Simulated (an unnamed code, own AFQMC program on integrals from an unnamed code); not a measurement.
# AlP (triplet): quantum Monte Carlo beside coupled cluster at distance Al1–P2 = 2.208 Å, 6-31G

Aim: compute AlP (triplet) with auxiliary-field quantum Monte Carlo on the same integrals as coupled cluster, and set the energies side by side.

The runs use the unnamed code, Gaussian basis, and an in-house AFQMC program on its integrals; all values are calculated; 6-31G, frozen cores.

Plan: Full CI; PBE (unrestricted); r2SCAN (unrestricted); PBE0 (unrestricted); B3LYP (unrestricted); wB97M-V (unrestricted); B2PLYP (unrestricted); CCSD(T) on UHF; Full CI; Full CI (quintet); CCSDT(Q) on UHF; CCSDTQ on UHF; Phaseless AFQMC, CISD trial on UHF; Phaseless AFQMC, single-determinant trial on UHF; Free-projection AFQMC, CISD trial on UHF; Phaseless AFQMC, first-order trial on UHF.

2 further runs of the same task are left out: 2 that didn't finish.

## 1. What is computed

The geometry derives from a PBE0/def2-TZVP stationary point (not a proven minimum). One bond is set to the value named and the two fragments are kept rigid.

2 atoms, charge 0, spin multiplicity 3.

Atoms are counted from 1 here; the program's logs count them from 0.

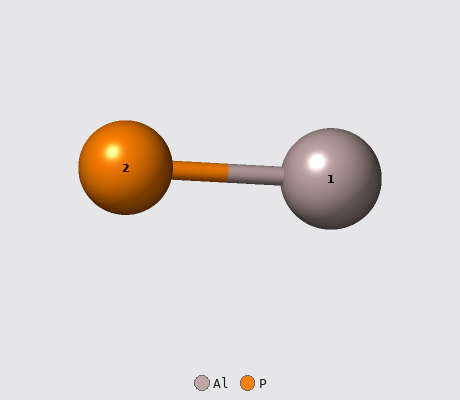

The geometry (aluminium light grey, phosphorus orange); atoms are numbered from 1 in the order of the file.

Coordinates:

```
Al    0.00000    0.00000    0.00000
P     0.00000    0.00000    2.20800
```

## 2. Full CI

The input, in.yaml:

```yaml
crystal:
  periodic: [false, false, false]
  atoms:
    - {symbol: Al, position_ang: [0.000000, 0.000000, 0.000000]}
    - {symbol: P, position_ang: [0.000000, 0.000000, 2.208000]}
basis:
  gaussian: {orbitals: 6-31G}
magnetization: {spin_polarized: false, initial_magnetization: 2}
correlation: {method: fci, electrons: outside_noble_gas}
```

Run with:

```sh
$ dft run in.yaml --threads 1 --pin off --events-out ev --progress --plain --max-ram 1382MiB
```

The program printed, shortened:

```text
Functional definition: HF
  name "HF"
  cite "Fock, Z. Phys. 61, 126 (1930) doi:10.1007/BF01340294"
  parent pbe
[...]
495 factors; integrals over basis functions are off by at most 1.1e-7 eV
[...]
mean field -15851.77225678 eV, -582.5418857196 hartree, gradient 1.5e-6 eV, S^2 2.000000; 10 other end points of the search recorded, 0 dependent functions left out
[...]
determinant -15851.77225678 eV, -582.5418857196 hartree, with singles and doubles -15853.66779207 eV, -582.6115453566 hartree
determinant -15851.53009083 eV, -582.5329862851 hartree, with singles and doubles -15853.96823813 eV, -582.6225865456 hartree
determinant -15848.69553937 eV, -582.4288184400 hartree, with singles and doubles -15851.54687811 eV, -582.5336032062 hartree
determinant -15851.77225678 eV, -582.5418857196 hartree, with singles and doubles -15853.66778709 eV, -582.6115451737 hartree
determinant -15851.53009083 eV, -582.5329862851 hartree, with singles and doubles -15853.96738534 eV, -582.6225552061 hartree
10 core orbitals not correlated: weight in the atoms' cores, before any rotation towards them, 1.000 or more for the frozen orbitals, at most 0.000 for the correlated occupied ones
reference -15851.77225678 eV, -582.5418857196 hartree; 5, 3 occupied and 11, 13 virtual orbitals, 495 factors
state -15854.10245935 eV, -582.6275190845 hartree
10 core orbitals not correlated: weight in the atoms' cores, before any rotation towards them, 1.000 or more for the frozen orbitals, at most 0.000 for the correlated occupied ones
state -15854.10341376 eV, -582.6275541585 hartree
Total energy: -15854.10341376 eV, -582.6275541585 hartree
```

It took 13 s on 1 thread of Arm Neoverse V1, shared host.

From the report: 827,904 determinants, symmetry B2.

## 3. PBE (unrestricted)

The input, in.yaml:

```yaml
crystal:
  periodic: [false, false, false]
  atoms:
    - {symbol: Al, position_ang: [0.000000, 0.000000, 0.000000]}
    - {symbol: P, position_ang: [0.000000, 0.000000, 2.208000]}
basis:
  gaussian: {orbitals: 6-31G}
magnetization: {spin_polarized: true, initial_magnetization: 2}
hamiltonian: {xc: {name: PBE}}
output: {orbitals: {seedname: orbitals}}
```

The command is unchanged.

The program printed:

```text
Functional definition: PBE
  name "PBE"
  cite "Perdew, Burke & Ernzerhof, Phys. Rev. Lett. 77, 3865 (1996) doi:10.1103/PhysRevLett.77.3865"
  parent pbe
  parameter kappa = 0.804
  parameter beta = 0.06672455060314922
  exchange = pbe_x(kappa = kappa, mu = beta*pi^2/3)
  correlation = pbe_c(beta = beta)
278 factors; integrals over basis functions are off by at most 1.1e-4 eV
mean field evaluation 1: about -15871.3309 eV, gradient 1.6e1 eV
mean field evaluation 2: about -15836.7079 eV, gradient 5.1e1 eV
mean field evaluation 4: about -15873.9018 eV, gradient 1.2e0 eV
mean field evaluation 8: about -15873.9182 eV, gradient 3.6e-2 eV
mean field evaluation 16: about -15873.9182 eV, gradient 1.2e-4 eV
mean field evaluation 32: about -15873.9182 eV, gradient 7.0e-6 eV
mean field -15873.91820867 eV, -583.3557344405 hartree, gradient 3.4e-6 eV, S^2 2.003874; 5 other end points of the search recorded, 0 dependent functions left out
reference -15873.91823662 eV, -583.3557354676 hartree; 15, 13 occupied and 11, 13 virtual orbitals, 278 factors
Total energy: -15873.91823662 eV, -583.3557354676 hartree
```

It took 1.5 s on 1 thread of Arm Neoverse V1, shared host.

From the report: ⟨S²⟩ of the determinant 2.004 (pure triplet: 2.00).

## 4. r2SCAN (unrestricted)

in.yaml: that of step 3 with these lines changed.

```diff
@@ -8,3 +8,2 @@
 magnetization: {spin_polarized: true, initial_magnetization: 2}
-hamiltonian: {xc: {name: PBE}}
-output: {orbitals: {seedname: orbitals}}
+hamiltonian: {xc: {name: r2SCAN}}
```

Launched as before.

The program printed, shortened:

```text
Functional definition: r2SCAN
  name "r2SCAN"
  cite "Furness, Kaplan, Ning, Perdew & Sun, J. Phys. Chem. Lett. 11, 8208 (2020) doi:10.1021/acs.jpclett.0c02405"
  cite "Furness, Kaplan, Ning, Perdew & Sun, J. Phys. Chem. Lett. 11, 9248 (2020) doi:10.1021/acs.jpclett.0c03077"
  parent r2scan
[...]
278 factors; integrals over basis functions are off by at most 1.1e-4 eV
[...]
mean field -15880.34924561 eV, -583.5920706888 hartree, gradient 3.6e-6 eV, S^2 2.010271; 6 other end points of the search recorded, 0 dependent functions left out
reference -15880.34925726 eV, -583.5920711170 hartree; 15, 13 occupied and 11, 13 virtual orbitals, 278 factors
Total energy: -15880.34925726 eV, -583.5920711170 hartree
```

Run time: 4.2 s. Hardware: 1 thread of Arm Neoverse V1, shared host.

From the report: ⟨S²⟩ of the determinant 2.010 (pure triplet: 2.00).

## 5. PBE0 (unrestricted)

in.yaml: that of step 4 with these lines changed.

```diff
@@ -8,2 +8,3 @@
 magnetization: {spin_polarized: true, initial_magnetization: 2}
-hamiltonian: {xc: {name: r2SCAN}}
+hamiltonian: {xc: {name: PBE0}}
+output: {orbitals: {seedname: orbitals}}
```

The command is unchanged.

The program printed:

```text
Functional definition: PBE0
  name "PBE0"
  cite "Adamo & Barone, J. Chem. Phys. 110, 6158 (1999) doi:10.1063/1.478522"
  cite "Perdew, Burke & Ernzerhof, Phys. Rev. Lett. 77, 3865 (1996) doi:10.1103/PhysRevLett.77.3865"
  parent pbe
  parameter a = 0.25
  parameter kappa = 0.804
  parameter beta = 0.06672455060314922
  exchange = (1 - a)*pbe_x(kappa = kappa, mu = beta*pi^2/3) + a*exact_x
  correlation = pbe_c(beta = beta)
278 factors; integrals over basis functions are off by at most 1.1e-4 eV
mean field evaluation 1: about -15873.3813 eV, gradient 1.3e1 eV
mean field evaluation 2: about -15861.3828 eV, gradient 3.7e1 eV
mean field evaluation 4: about -15875.1829 eV, gradient 4.7e-1 eV
mean field evaluation 8: about -15875.1874 eV, gradient 1.6e-2 eV
mean field evaluation 16: about -15875.1875 eV, gradient 2.6e-5 eV
mean field -15875.18747832 eV, -583.4023792397 hartree, gradient 5.7e-6 eV, S^2 2.010109; 1 other end points of the search recorded, 0 dependent functions left out
reference -15875.18749933 eV, -583.4023800117 hartree; 15, 13 occupied and 11, 13 virtual orbitals, 278 factors
Total energy: -15875.18749933 eV, -583.4023800117 hartree
```

Wall time 0.93 s (1 thread of Arm Neoverse V1, shared host).

From the report: ⟨S²⟩ of the determinant 2.010 (pure triplet: 2.00).

## 6. B3LYP (unrestricted)

in.yaml: that of step 5 with these lines changed.

```diff
@@ -8,3 +8,2 @@
 magnetization: {spin_polarized: true, initial_magnetization: 2}
-hamiltonian: {xc: {name: PBE0}}
-output: {orbitals: {seedname: orbitals}}
+hamiltonian: {xc: {name: B3LYP}}
```

The command is unchanged.

The program printed, shortened:

```text
Functional definition: B3LYP
  name "B3LYP"
  cite "Stephens, Devlin, Chabalowski & Frisch, J. Phys. Chem. 98, 11623 (1994) doi:10.1021/j100096a001"
  cite "Becke, Phys. Rev. A 38, 3098 (1988) doi:10.1103/PhysRevA.38.3098"
  cite "Lee, Yang & Parr, Phys. Rev. B 37, 785 (1988) doi:10.1103/PhysRevB.37.785"
  cite "Vosko, Wilk & Nusair, Can. J. Phys. 58, 1200 (1980) doi:10.1139/p80-159"
[...]
278 factors; integrals over basis functions are off by at most 1.1e-4 eV
[...]
mean field -15882.83706528 eV, -583.6834963756 hartree, gradient 1.1e-5 eV, S^2 2.008315; 6 other end points of the search recorded, 0 dependent functions left out
reference -15882.83724169 eV, -583.6835028585 hartree; 15, 13 occupied and 11, 13 virtual orbitals, 278 factors
Total energy: -15882.83724169 eV, -583.6835028585 hartree
```

Run time: 2 s. Hardware: 1 thread of Arm Neoverse V1, shared host.

From the report: ⟨S²⟩ of the determinant 2.008 (pure triplet: 2.00).

## 7. wB97M-V (unrestricted)

in.yaml: that of step 6 with these lines changed.

```diff
@@ -8,2 +8,3 @@
 magnetization: {spin_polarized: true, initial_magnetization: 2}
-hamiltonian: {xc: {name: B3LYP}}
+hamiltonian: {xc: {name: wB97M-V}}
+output: {orbitals: {seedname: orbitals}}
```

The command is unchanged.

The program printed, shortened:

```text
Functional definition: wB97M-V
  name "wB97M-V"
  cite "Mardirossian & Head-Gordon, J. Chem. Phys. 144, 214110 (2016) doi:10.1063/1.4952647"
  cite "Becke, J. Chem. Phys. 107, 8554 (1997) doi:10.1063/1.475007"
  cite "Vydrov & Van Voorhis, J. Chem. Phys. 133, 244103 (2010) doi:10.1063/1.3521275"
  # Of w^i u^j: cxij and so on, Table III.
[...]
  gx(w, u) = 1 - cx + cx01*u + cx10*w
  gss(w, u) = css00 + css04*u^4 + css10*w + css20*w^2 + css43*w^4*u^3
  gos(w, u) = cos00 + cos10*w + (cos20 + cos21*u)*w^2 + (cos60 + cos61*u)*w^6
[...]
      + integral(e_c_pw_mod_opposite_spin*gos(b97_w_opposite, b97_u_opposite)) + vv10(b, c)
278 factors; integrals over basis functions are off by at most 1.1e-4 eV
123 factors; integrals over basis functions are off by at most 5.4e-6 eV
[...]
mean field -15880.76760103 eV, -583.6074449668 hartree, gradient 1.0e-5 eV, S^2 2.009652; 1 other end points of the search recorded, 0 dependent functions left out
reference -15880.76763211 eV, -583.6074461091 hartree; 15, 13 occupied and 11, 13 virtual orbitals, 278 factors
Total energy: -15880.76763211 eV, -583.6074461091 hartree
```

It took 4.4 s on 1 thread of Arm Neoverse V1, shared host.

From the report: ⟨S²⟩ of the determinant 2.010 (pure triplet: 2.00).

## 8. B2PLYP (unrestricted)

in.yaml: that of step 7 with these lines changed.

```diff
@@ -8,3 +8,3 @@
 magnetization: {spin_polarized: true, initial_magnetization: 2}
-hamiltonian: {xc: {name: wB97M-V}}
-output: {orbitals: {seedname: orbitals}}
+hamiltonian: {xc: {name: B2PLYP}}
+correlation: {electrons: outside_noble_gas}
```

Launched as before.

The program printed, shortened:

```text
Functional definition: B2PLYP
  name "B2PLYP"
  cite "Grimme, J. Chem. Phys. 124, 034108 (2006) doi:10.1063/1.2148954"
  cite "Becke, Phys. Rev. A 38, 3098 (1988) doi:10.1103/PhysRevA.38.3098"
  cite "Lee, Yang & Parr, Phys. Rev. B 37, 785 (1988) doi:10.1103/PhysRevB.37.785"
[...]
278 factors; integrals over basis functions are off by at most 1.1e-4 eV
[...]
mean field -15873.67181805 eV, -583.3466797520 hartree, gradient 1.8e-6 eV, S^2 2.024175; 2 other end points of the search recorded, 0 dependent functions left out
10 core orbitals not correlated: weight in the atoms' cores, before any rotation towards them, 1.000 or more for the frozen orbitals, at most 0.000 for the correlated occupied ones
reference -15873.67193019 eV, -583.3466838733 hartree; 5, 3 occupied and 11, 13 virtual orbitals, 278 factors
second order -2.47200889 eV of doubles, -0.00000000 eV of singles
Total energy: -15874.33937259 eV, -583.3712119291 hartree
```

It took 1.6 s on 1 thread of Arm Neoverse V1, shared host.

From the report: ⟨S²⟩ of the determinant 2.024 (pure triplet: 2.00).

## 9. CCSD(T) on UHF

in.yaml: that of step 8 with these lines changed.

```diff
@@ -8,3 +8,2 @@
 magnetization: {spin_polarized: true, initial_magnetization: 2}
-hamiltonian: {xc: {name: B2PLYP}}
-correlation: {electrons: outside_noble_gas}
+correlation: {method: ccsd_t, electrons: outside_noble_gas, hamiltonian_folder: ham}
```

The command is unchanged.

The program printed, shortened:

```text
Functional definition: HF
  name "HF"
  cite "Fock, Z. Phys. 61, 126 (1930) doi:10.1007/BF01340294"
  parent pbe
[...]
278 factors; integrals over basis functions are off by at most 1.1e-4 eV
[...]
mean field -15851.89042475 eV, -582.5462283123 hartree, gradient 3.1e-6 eV, S^2 2.233617; 19 other end points of the search recorded, 0 dependent functions left out
determinant -15851.89042475 eV, -582.5462283123 hartree, with singles and doubles -15853.75994715 eV, -582.6149319932 hartree
determinant -15851.82265112 eV, -582.5437376773 hartree, with singles and doubles -15853.66841447 eV, -582.6115682294 hartree
determinant -15851.72026675 eV, -582.5399751211 hartree, with singles and doubles -15853.97658002 eV, -582.6228931045 hartree
determinant -15849.78218297 eV, -582.4687518558 hartree, with singles and doubles -15851.17392313 eV, -582.5198973635 hartree
[...]
determinant -15849.12559733 eV, -582.4446227786 hartree, with singles and doubles -15851.48557910 eV, -582.5313505090 hartree
determinant -15851.89042475 eV, -582.5462283123 hartree, with singles and doubles -15853.66431419 eV, -582.6114175470 hartree
determinant -15851.82265112 eV, -582.5437376773 hartree, with singles and doubles -15853.66843688 eV, -582.6115690528 hartree
determinant -15851.72026675 eV, -582.5399751211 hartree, with singles and doubles -15853.97553044 eV, -582.6228545330 hartree
10 core orbitals not correlated: weight in the atoms' cores, before any rotation towards them, 1.000 or more for the frozen orbitals, at most 0.000 for the correlated occupied ones
reference -15851.72026675 eV, -582.5399751211 hartree; 5, 3 occupied and 11, 13 virtual orbitals, 278 factors
second order -1.64597819 eV of doubles, -0.00000000 eV of singles
cycle   1  -2.25526585 eV  change   -2.2e-6 eV  update   3.4e-6
perturbative correction -0.08743758 eV, -0.0032132718 hartree
Total energy: -15854.06297018 eV, -582.6260678843 hartree
```

It took 3 s on 1 thread of Arm Neoverse V1, shared host.

From the report: ⟨S²⟩ of the determinant 2.082 (pure triplet: 2.00); correlation -2.3427 eV; T1 0.049; largest double amplitude 0.10.

This run also writes the integrals to the folder ham.

## 10. Full CI

The input, in.yaml:

```yaml
hamiltonian:
  integrals:
    folder: ../ham
correlation: {method: fci}
```

Same command.

The program printed:

```text
Functional definition: HF
  name "HF"
  cite "Fock, Z. Phys. 61, 126 (1930) doi:10.1007/BF01340294"
  parent pbe
  exchange = exact_x
  correlation = 0
reference -15851.72026675 eV, -582.5399751211 hartree; 5, 3 occupied and 11, 13 virtual orbitals, 278 factors
state -15854.10341375 eV, -582.6275541582 hartree
Total energy: -15854.10341375 eV, -582.6275541582 hartree
```

Run time: 18 s. Hardware: 1 thread of Arm Neoverse V1, shared host.

From the report: 611,520 determinants.

## 11. Full CI (quintet)

The input, in.yaml:

```yaml
crystal:
  periodic: [false, false, false]
  atoms:
    - {symbol: Al, position_ang: [0.000000, 0.000000, 0.000000]}
    - {symbol: P, position_ang: [0.000000, 0.000000, 2.208000]}
basis:
  gaussian: {orbitals: 6-31G}
magnetization: {spin_polarized: false, initial_magnetization: 4}
correlation: {method: fci, electrons: outside_noble_gas}
```

Launched as before.

The program printed:

```text
Functional definition: HF
  name "HF"
  cite "Fock, Z. Phys. 61, 126 (1930) doi:10.1007/BF01340294"
  parent pbe
  exchange = exact_x
  correlation = 0
495 factors; integrals over basis functions are off by at most 1.1e-7 eV
mean field evaluation 1: about -15849.7155 eV, gradient 6.7e0 eV
mean field evaluation 2: about -15849.7195 eV, gradient 6.7e0 eV
mean field evaluation 4: about -15850.4709 eV, gradient 1.1e0 eV
mean field evaluation 8: about -15850.5566 eV, gradient 6.3e-2 eV
mean field evaluation 16: about -15850.5757 eV, gradient 1.3e-2 eV
mean field -15850.55663750 eV, -582.4972125348 hartree, gradient 7.3e-6 eV, S^2 6.000000; 2 other end points of the search recorded, 0 dependent functions left out
mean field evaluation 32: about -15850.5288 eV, gradient 1.2e0 eV
10 core orbitals not correlated: weight in the atoms' cores, before any rotation towards them, 1.000 or more for the frozen orbitals, at most 0.000 for the correlated occupied ones
reference -15850.55663750 eV, -582.4972125348 hartree; 6, 2 occupied and 10, 14 virtual orbitals, 495 factors
state -15852.01843967 eV, -582.5509327737 hartree
Total energy: -15852.01843967 eV, -582.5509327737 hartree
```

It took 4.6 s on 1 thread of Arm Neoverse V1, shared host.

From the report: 240,128 determinants, symmetry B2.

## 12. CCSDT(Q) on UHF

The input, in.yaml:

```yaml
crystal:
  periodic: [false, false, false]
  atoms:
    - {symbol: Al, position_ang: [0.000000, 0.000000, 0.000000]}
    - {symbol: P, position_ang: [0.000000, 0.000000, 2.208000]}
basis:
  gaussian: {orbitals: 6-31G}
magnetization: {spin_polarized: true, initial_magnetization: 2}
correlation: {method: ccsdt_q, electrons: outside_noble_gas}
```

Same command.

The program printed, shortened:

```text
Functional definition: HF
  name "HF"
  cite "Fock, Z. Phys. 61, 126 (1930) doi:10.1007/BF01340294"
  parent pbe
[...]
495 factors; integrals over basis functions are off by at most 1.1e-7 eV
[...]
mean field -15851.89048856 eV, -582.5462306572 hartree, gradient 3.0e-6 eV, S^2 2.233627; 18 other end points of the search recorded, 0 dependent functions left out
determinant -15851.89048856 eV, -582.5462306572 hartree, with singles and doubles -15853.76001055 eV, -582.6149343234 hartree
determinant -15851.82270600 eV, -582.5437396943 hartree, with singles and doubles -15853.66847124 eV, -582.6115703157 hartree
determinant -15851.72033444 eV, -582.5399776088 hartree, with singles and doubles -15853.97664770 eV, -582.6228955916 hartree
determinant -15849.78227909 eV, -582.4687553881 hartree, with singles and doubles -15851.17401830 eV, -582.5199008610 hartree
[...]
determinant -15851.89048856 eV, -582.5462306572 hartree, with singles and doubles -15853.66437048 eV, -582.6114196156 hartree
determinant -15851.82270600 eV, -582.5437396943 hartree, with singles and doubles -15853.66849383 eV, -582.6115711458 hartree
determinant -15851.72033444 eV, -582.5399776088 hartree, with singles and doubles -15853.97559742 eV, -582.6228569944 hartree
10 core orbitals not correlated: weight in the atoms' cores, before any rotation towards them, 1.000 or more for the frozen orbitals, at most 0.000 for the correlated occupied ones
reference -15851.72033444 eV, -582.5399776088 hartree; 5, 3 occupied and 11, 13 virtual orbitals, 495 factors
second order -1.64600083 eV of doubles, -0.00000000 eV of singles
cycle   1  -1.94165602 eV  change   -3.0e-1 eV  update   1.0e-1
[...]
cycle  22  -2.37832267 eV  change   -2.0e-7 eV  update   4.3e-7
perturbative correction -0.00763167 eV, -0.0002804589 hartree
Total energy: -15854.10628878 eV, -582.6276598136 hartree
```

It took 6.5 s on 1 thread of Arm Neoverse V1, shared host.

From the report: ⟨S²⟩ of the determinant 2.082 (pure triplet: 2.00); correlation -2.3860 eV; T1 0.051; largest double amplitude 0.11.

## 13. CCSDTQ on UHF

in.yaml: that of step 12 with these lines changed.

```diff
@@ -8,2 +8,2 @@
 magnetization: {spin_polarized: true, initial_magnetization: 2}
-correlation: {method: ccsdt_q, electrons: outside_noble_gas}
+correlation: {method: ccsdtq, electrons: outside_noble_gas}
```

The command is unchanged.

The program printed, shortened:

```text
Functional definition: HF
  name "HF"
  cite "Fock, Z. Phys. 61, 126 (1930) doi:10.1007/BF01340294"
  parent pbe
[...]
495 factors; integrals over basis functions are off by at most 1.1e-7 eV
[...]
mean field -15851.89048856 eV, -582.5462306572 hartree, gradient 3.0e-6 eV, S^2 2.233627; 18 other end points of the search recorded, 0 dependent functions left out
determinant -15851.89048856 eV, -582.5462306572 hartree, with singles and doubles -15853.76001055 eV, -582.6149343234 hartree
determinant -15851.82270600 eV, -582.5437396943 hartree, with singles and doubles -15853.66847124 eV, -582.6115703157 hartree
determinant -15851.72033444 eV, -582.5399776088 hartree, with singles and doubles -15853.97664770 eV, -582.6228955916 hartree
determinant -15849.78227909 eV, -582.4687553881 hartree, with singles and doubles -15851.17401830 eV, -582.5199008610 hartree
[...]
determinant -15849.12574101 eV, -582.4446280587 hartree, with singles and doubles -15851.48567956 eV, -582.5313542008 hartree
determinant -15851.89048856 eV, -582.5462306572 hartree, with singles and doubles -15853.66437048 eV, -582.6114196156 hartree
determinant -15851.82270600 eV, -582.5437396943 hartree, with singles and doubles -15853.66849383 eV, -582.6115711458 hartree
determinant -15851.72033444 eV, -582.5399776088 hartree, with singles and doubles -15853.97559742 eV, -582.6228569944 hartree
10 core orbitals not correlated: weight in the atoms' cores, before any rotation towards them, 1.000 or more for the frozen orbitals, at most 0.000 for the correlated occupied ones
reference -15851.72033444 eV, -582.5399776088 hartree; 5, 3 occupied and 11, 13 virtual orbitals, 495 factors
second order -1.64600083 eV of doubles, -0.00000000 eV of singles
cycle   1  -1.94165602 eV  change   -3.0e-1 eV  update   1.0e-1
[...]
cycle  22  -2.38319467 eV  change   -8.7e-8 eV  update   8.8e-7
Total energy: -15854.10352912 eV, -582.6275583977 hartree
```

It took 26 s on 1 thread of Arm Neoverse V1, shared host.

From the report: ⟨S²⟩ of the determinant 2.082 (pure triplet: 2.00); correlation -2.3832 eV; T1 0.050; largest double amplitude 0.11.

[end of part 1 of 2]
